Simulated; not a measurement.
**FGaH₂SSi: one molecule under many settings**

Aim: run FGaH₂SSi under a spread of inputs, and see what each costs and gives.

The runs use an electronic-structure code, Gaussian basis; the settings change from run to run.

## (1) The relaxed structure

The structure was relaxed beforehand with PBE0-D4 in a triple-zeta def2 set.

6 atoms, charge 0, spin multiplicity 1.

Atoms are counted from 1 here; the program's logs count them from 0.

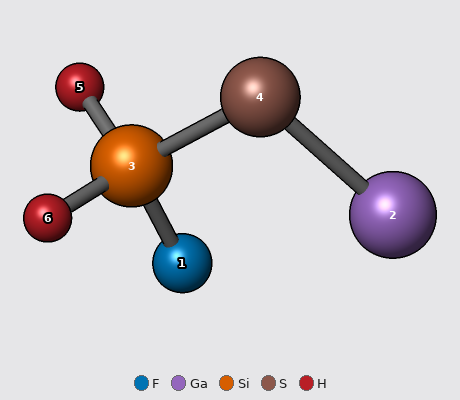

The structure; fluorine blue, gallium purple, silicon orange, sulfur brown, hydrogen red; atoms are numbered from 1 in the order of the file.

As a file:

```mol
FGaH2SSi
  3D, bonds by distance, orders not assigned

  6  5  0  0  0  0  0  0  0  0999 V2000
    0.0862   -1.2660   -0.7276 F   0  0
   -1.6902   -1.3110    1.5015 Ga  0  0
    0.4186    0.2851   -0.3834 Si  0  0
   -0.7013    0.8112    1.2983 S   0  0
    1.8792    0.3526   -0.1470 H   0  0
    0.0494    1.0641   -1.5879 H   0  0
  1  3  8  0
  2  4  8  0
  3  4  8  0
  3  5  8  0
  3  6  8  0
M  END
```

## (2) rPW86-PBE/cc-pVTZ

Set apart from the defaults: rVV10 dispersion.

Contents of in.yaml:

```yaml
crystal:
  periodic: [false, false, false]
  atoms:
    - {symbol: F, position_ang: [0.086218, -1.266020, -0.727564]}
    - {symbol: Ga, position_ang: [-1.690152, -1.311035, 1.501460]}
    - {symbol: Si, position_ang: [0.418621, 0.285109, -0.383441]}
    - {symbol: S, position_ang: [-0.701339, 0.811244, 1.298337]}
    - {symbol: H, position_ang: [1.879242, 0.352599, -0.146990]}
    - {symbol: H, position_ang: [0.049412, 1.064103, -1.587901]}
basis:
  gaussian: {orbitals: cc-pVTZ}
hamiltonian: {xc: {name: rPW86-PBE}, dispersion: rvv10}
```

Command:

```
$ dft run in.yaml --threads 2 --pin off --events-out ev --progress --plain --max-ram 4352MiB
```

What it wrote:

```text
Functional definition: rPW86-PBE+rVV10
  name "rPW86-PBE+rVV10"
  cite "Murray, Lee & Langreth, J. Chem. Theory Comput. 5, 2754 (2009) doi:10.1021/ct900365q"
  cite "Perdew, Burke & Ernzerhof, Phys. Rev. Lett. 77, 3865 (1996) doi:10.1103/PhysRevLett.77.3865"
  cite "Vydrov & Van Voorhis, J. Chem. Phys. 133, 244103 (2010) doi:10.1063/1.3521275"
  cite "Sabatini, Gorni & de Gironcoli, Phys. Rev. B 87, 041108(R) (2013) doi:10.1103/PhysRevB.87.041108"
  parent "pbe"
  exchange = rpw86_x
  correlation = pbe_c + rvv10(6.3, 0.0093)
1172 factors; their error is unknown
mean field evaluation 1: about -73879.3105 eV, gradient 4.7e1 eV
mean field evaluation 2: about -73861.0422 eV, gradient 9.9e1 eV
mean field evaluation 4: about -73882.9505 eV, gradient 8.7e0 eV
mean field evaluation 8: about -73883.1651 eV, gradient 1.2e-1 eV
mean field evaluation 16: about -73883.1144 eV, gradient 2.4e-4 eV
mean field -73883.11444812 eV, -2715.1543761949 hartree, gradient 3.8e-5 eV, S^2 0.000000; 0 other end points of the search recorded, 0 dependent functions left out
reference -73883.11455342 eV, -2715.1543800646 hartree; 36, 36 occupied and 133, 133 virtual orbitals, 1172 factors
Total energy: -73883.11455342 eV, -2715.1543800646 hartree
```

Run time: 9.5 s. Hardware: 2 threads of Arm Neoverse V1, shared host.

## (3) PBE-QIDH/def2-mTZVP

Set apart from the defaults: coordinates scaled by 0.96.

Contents of in.yaml:

```yaml
crystal:
  periodic: [false, false, false]
  atoms:
    - {symbol: F, position_ang: [0.082769, -1.215379, -0.698461]}
    - {symbol: Ga, position_ang: [-1.622546, -1.258594, 1.441401]}
    - {symbol: Si, position_ang: [0.401876, 0.273705, -0.368104]}
    - {symbol: S, position_ang: [-0.673285, 0.778794, 1.246403]}
    - {symbol: H, position_ang: [1.804072, 0.338495, -0.141111]}
    - {symbol: H, position_ang: [0.047436, 1.021539, -1.524385]}
basis:
  gaussian: {orbitals: def2-mTZVP}
hamiltonian: {xc: {name: PBE-QIDH}}
output: {forces: true}
```

The command is unchanged.

What it wrote:

```text
Functional definition: PBE-QIDH
  name "PBE-QIDH"
  cite "Brémond, Sancho-García, Pérez-Jiménez & Adamo, J. Chem. Phys. 141, 031101 (2014) doi:10.1063/1.4890314"
  cite "Perdew, Burke & Ernzerhof, Phys. Rev. Lett. 77, 3865 (1996) doi:10.1103/PhysRevLett.77.3865"
  parameter a = 3^(-1/3)
  parameter c = 1/3
  exchange = (1 - a)*pbe_x + a*exact_x
  correlation = (1 - c)*pbe_c + c*(mp2_os + mp2_ss)
923 factors; integrals over basis functions are off by at most 8.6e-4 eV
mean field evaluation 1: about -73804.6283 eV, gradient 2.9e1 eV
mean field evaluation 2: about -73804.7615 eV, gradient 2.9e1 eV
mean field evaluation 4: about -73806.4298 eV, gradient 2.0e0 eV
mean field evaluation 8: about -73806.4487 eV, gradient 1.4e-1 eV
mean field evaluation 16: about -73806.4489 eV, gradient 3.7e-4 eV
mean field -73806.44886956 eV, -2712.3369681485 hartree, gradient 7.7e-6 eV, S^2 0.000000; 0 other end points of the search recorded, 0 dependent functions left out
20 core orbitals not correlated: weight in the atoms' cores, before any rotation towards them, 1.000 or more for the frozen orbitals, at most 0.000 for the correlated occupied ones
reference -73806.44888102 eV, -2712.3369685698 hartree; 16, 16 occupied and 69, 69 virtual orbitals, 923 factors
second order -17.86149706 eV of doubles, -0.00000000 eV of singles
the calculation of the forces begins
Total energy: -73812.40271338 eV, -2712.5557678731 hartree
Atom 0 at     0.082769    -1.215379    -0.698461 Å, force    -0.469523    -2.433345    -0.605373 eV/Å
Atom 1 at    -1.622546    -1.258594     1.441401 Å, force    -0.451186    -0.737665     0.207205 eV/Å
Atom 2 at     0.401876     0.273705    -0.368104 Å, force     0.823333     1.272628    -0.417301 eV/Å
Atom 3 at    -0.673285     0.778794     1.246403 Å, force    -0.760541     1.193834     1.556797 eV/Å
Atom 4 at     1.804072     0.338495    -0.141111 Å, force     1.116730     0.084602     0.171282 eV/Å
Atom 5 at     0.047436     1.021539    -1.524385 Å, force    -0.258812     0.619946    -0.912611 eV/Å
Dipole moment:    -0.044539    -0.104542     0.004480 e Å
```

Run time: 8 s. Hardware: 2 threads of Arm Neoverse V1, shared host.

Largest force 2.551 eV/Å, dipole 0.55 D.

## (4) HSE06/def2-TZVPD

This run has relativity set to scalar, high accuracy.

Contents of in.yaml:

```yaml
crystal:
  periodic: [false, false, false]
  atoms:
    - {symbol: F, position_ang: [0.086218, -1.266020, -0.727564]}
    - {symbol: Ga, position_ang: [-1.690152, -1.311035, 1.501460]}
    - {symbol: Si, position_ang: [0.418621, 0.285109, -0.383441]}
    - {symbol: S, position_ang: [-0.701339, 0.811244, 1.298337]}
    - {symbol: H, position_ang: [1.879242, 0.352599, -0.146990]}
    - {symbol: H, position_ang: [0.049412, 1.064103, -1.587901]}
basis:
  gaussian: {orbitals: def2-TZVPD}
hamiltonian: {xc: {name: HSE06}, pseudopotentials: {relativity: scalar}}
accuracy: high
output: {forces: true}
```

Launched as before.

What it wrote:

```text
Functional definition: HSE06
  name "HSE06"
  cite "Heyd, Scuseria & Ernzerhof, J. Chem. Phys. 118, 8207 (2003) doi:10.1063/1.1564060"
  cite "Krukau, Vydrov, Izmaylov & Scuseria, J. Chem. Phys. 125, 224106 (2006) doi:10.1063/1.2404663"
  cite "Heyd & Scuseria, J. Chem. Phys. 120, 7274 (2004) doi:10.1063/1.1668634"
  cite "Ernzerhof & Perdew, J. Chem. Phys. 109, 3313 (1998) doi:10.1063/1.476928"
  cite "Perdew, Burke & Ernzerhof, Phys. Rev. Lett. 77, 3865 (1996) doi:10.1103/PhysRevLett.77.3865"
  parent pbe
  parameter a = 0.25
  parameter omega = 0.11/bohr
  # The whole range is PBE's own exchange, as in plane waves. The composition of these papers is wPBEh.
  exchange = pbe_x - a*pbe_x_sr(omega) + a*exact_x_sr(omega)
  correlation = pbe_c
3170 factors; integrals over basis functions are off by at most 4.5e-9 eV
163 factors; integrals over basis functions are off by at most 9.0e-10 eV
mean field evaluation 1: about -74279.5969 eV, gradient 3.8e1 eV
mean field evaluation 2: about -74274.8647 eV, gradient 6.3e1 eV
mean field evaluation 4: about -74282.2248 eV, gradient 3.0e0 eV
mean field evaluation 8: about -74282.3644 eV, gradient 4.2e-1 eV
mean field evaluation 16: about -74282.3649 eV, gradient 8.6e-5 eV
mean field -74282.36489694 eV, -2729.8265595671 hartree, gradient 7.5e-8 eV, S^2 0.000000; 0 other end points of the search recorded, 0 dependent functions left out
the calculation of the forces begins
reference -74282.36490173 eV, -2729.8265597432 hartree; 36, 36 occupied and 165, 165 virtual orbitals, 3170 factors
Total energy: -74282.36490173 eV, -2729.8265597432 hartree
Relativity: scalar
Atom 0 at     0.086218    -1.266020    -0.727564 Å, force     0.004311    -0.013555    -0.011935 eV/Å
Atom 1 at    -1.690152    -1.311035     1.501460 Å, force     0.017279     0.036451    -0.003617 eV/Å
Atom 2 at     0.418621     0.285109    -0.383441 Å, force    -0.003488     0.032586     0.019527 eV/Å
Atom 3 at    -0.701339     0.811244     1.298337 Å, force    -0.008165    -0.036154    -0.007342 eV/Å
Atom 4 at     1.879242     0.352599    -0.146990 Å, force    -0.014260    -0.006242    -0.005356 eV/Å
Atom 5 at     0.049412     1.064103    -1.587901 Å, force     0.004323    -0.013086     0.008721 eV/Å
Dipole moment:    -0.145381    -0.197153     0.086495 e Å
```

It took 29 s on 2 threads of Arm Neoverse V1, shared host; peak memory 1.2 GiB.

Largest force 0.041 eV/Å, dipole 1.25 D.

## (5) wB97/cc-pVDZ

in.yaml, as its differences from that of step 4:

```diff
@@ -10,5 +10,3 @@
 basis:
-  gaussian: {orbitals: def2-TZVPD}
-hamiltonian: {xc: {name: HSE06}, pseudopotentials: {relativity: scalar}}
-accuracy: high
-output: {forces: true}
+  gaussian: {orbitals: cc-pVDZ}
+hamiltonian: {xc: {name: wB97}}
```

Launched as before.

What it wrote:

```text
Functional definition: wB97
  name "wB97"
  cite "Chai & Head-Gordon, J. Chem. Phys. 128, 084106 (2008) doi:10.1063/1.2834918"
  cite "Becke, J. Chem. Phys. 107, 8554 (1997) doi:10.1063/1.475007"
  parameter omega = 0.4/bohr
  parameter cx1 = 1.13116
  parameter cx2 = -2.74915
  parameter cx3 = 12.0900
  parameter cx4 = -5.71642
  parameter css1 = -2.55352
  parameter css2 = 11.8926
  parameter css3 = -26.9452
  parameter css4 = 17.0927
  parameter cos1 = 3.99051
  parameter cos2 = -17.0066
  parameter cos3 = 1.07292
  parameter cos4 = 8.88211
  # The coefficients of nought are those of the uniform gas.
  exchange = spin_sum(e_x_unif_sr(omega)*poly(b97_u_x, 1, cx1, cx2, cx3, cx4)) + exact_x_lr(omega)
  correlation = spin_sum(e_c_pw_same_spin*poly(b97_u_same, 1, css1, css2, css3, css4))
      + integral(e_c_pw_opposite_spin*poly(b97_u_opposite, 1, cos1, cos2, cos3, cos4))
1119 factors; their error is unknown
329 factors; integrals over basis functions are off by at most 2.0e-5 eV
mean field evaluation 1: about -73843.9099 eV, gradient 3.1e1 eV
mean field evaluation 2: about -73844.6138 eV, gradient 3.0e1 eV
mean field evaluation 4: about -73846.0236 eV, gradient 1.2e0 eV
mean field evaluation 8: about -73845.9972 eV, gradient 5.9e-2 eV
mean field evaluation 16: about -73845.9972 eV, gradient 3.4e-5 eV
mean field -73845.99723472 eV, -2713.7903437612 hartree, gradient 3.4e-5 eV, S^2 0.000000; 0 other end points of the search recorded, 0 dependent functions left out
reference -73845.99722515 eV, -2713.7903434095 hartree; 36, 36 occupied and 51, 51 virtual orbitals, 1119 factors
Total energy: -73845.99722515 eV, -2713.7903434095 hartree
```

It took 4.7 s on 2 threads of Arm Neoverse V1, shared host.

## (6) wB97X/def2-mTZVPP

Options: relativity set to scalar, the search for lower states set to off.

in.yaml, as its differences from that of step 5:

```diff
@@ -10,3 +10,5 @@
 basis:
-  gaussian: {orbitals: cc-pVDZ}
-hamiltonian: {xc: {name: wB97}}
+  gaussian: {orbitals: def2-mTZVPP}
+hamiltonian: {xc: {name: wB97X}, pseudopotentials: {relativity: scalar}}
+scf: {lower_state_search: off}
+output: {forces: true}
```

Launched as before.

What it wrote:

```text
Functional definition: wB97X
  name "wB97X"
  cite "Chai & Head-Gordon, J. Chem. Phys. 128, 084106 (2008) doi:10.1063/1.2834918"
  cite "Becke, J. Chem. Phys. 107, 8554 (1997) doi:10.1063/1.475007"
  parameter omega = 0.3/bohr
  parameter cx = 0.157706
  parameter cx1 = 0.726479
  parameter cx2 = 1.04760
  parameter cx3 = -5.70635
  parameter cx4 = 13.2794
  parameter css1 = -4.33879
  parameter css2 = 18.2308
  parameter css3 = -31.7430
  parameter css4 = 17.2901
  parameter cos1 = 2.37031
  parameter cos2 = -11.3995
  parameter cos3 = 6.58405
  parameter cos4 = -3.78132
  # The coefficients of nought are those of the uniform gas.
  exchange = spin_sum(e_x_unif_sr(omega)*poly(b97_u_x, 1 - cx, cx1, cx2, cx3, cx4)) + cx*exact_x_sr(omega)
      + exact_x_lr(omega)
  correlation = spin_sum(e_c_pw_same_spin*poly(b97_u_same, 1, css1, css2, css3, css4))
      + integral(e_c_pw_opposite_spin*poly(b97_u_opposite, 1, cos1, cos2, cos3, cos4))
these checks for a lower state are left out or cut short: stability, starts, cluster_reference, orbital_swaps, neighbouring_geometries, increment
1127 factors; integrals over basis functions are off by at most 1.6e-3 eV
322 factors; integrals over basis functions are off by at most 3.4e-6 eV
mean field evaluation 1: about -74296.8021 eV, gradient 3.9e1 eV
mean field evaluation 2: about -74297.0617 eV, gradient 4.3e1 eV
mean field evaluation 4: about -74299.3903 eV, gradient 1.4e0 eV
mean field evaluation 8: about -74299.4036 eV, gradient 5.8e-2 eV
mean field evaluation 16: about -74299.4036 eV, gradient 1.1e-4 eV
mean field -74299.40357145 eV, -2730.4527193063 hartree, gradient 2.9e-6 eV, S^2 0.000000; 0 other end points of the search recorded, 0 dependent functions left out
the calculation of the forces begins
reference -74299.40354015 eV, -2730.4527181560 hartree; 36, 36 occupied and 88, 88 virtual orbitals, 1127 factors
Total energy: -74299.40354015 eV, -2730.4527181560 hartree
Relativity: scalar
Atom 0 at     0.086218    -1.266020    -0.727564 Å, force    -0.102546    -0.332548    -0.033865 eV/Å
Atom 1 at    -1.690152    -1.311035     1.501460 Å, force     0.026926     0.044666    -0.011749 eV/Å
Atom 2 at     0.418621     0.285109    -0.383441 Å, force     0.230244     0.425290    -0.083283 eV/Å
Atom 3 at    -0.701339     0.811244     1.298337 Å, force    -0.061663    -0.062012     0.047773 eV/Å
Atom 4 at     1.879242     0.352599    -0.146990 Å, force    -0.116652    -0.010610    -0.014404 eV/Å
Atom 5 at     0.049412     1.064103    -1.587901 Å, force     0.023691    -0.064785     0.095528 eV/Å
Dipole moment:    -0.129573    -0.208056     0.061005 e Å
Checks for a lower state left out: stability, starts, cluster_reference, orbital_swaps, neighbouring_geometries, increment
```

It took 6.5 s on 2 threads of Arm Neoverse V1, shared host.

Largest force 0.491 eV/Å, dipole 1.21 D.

(Part 1 of 2 ends here.)
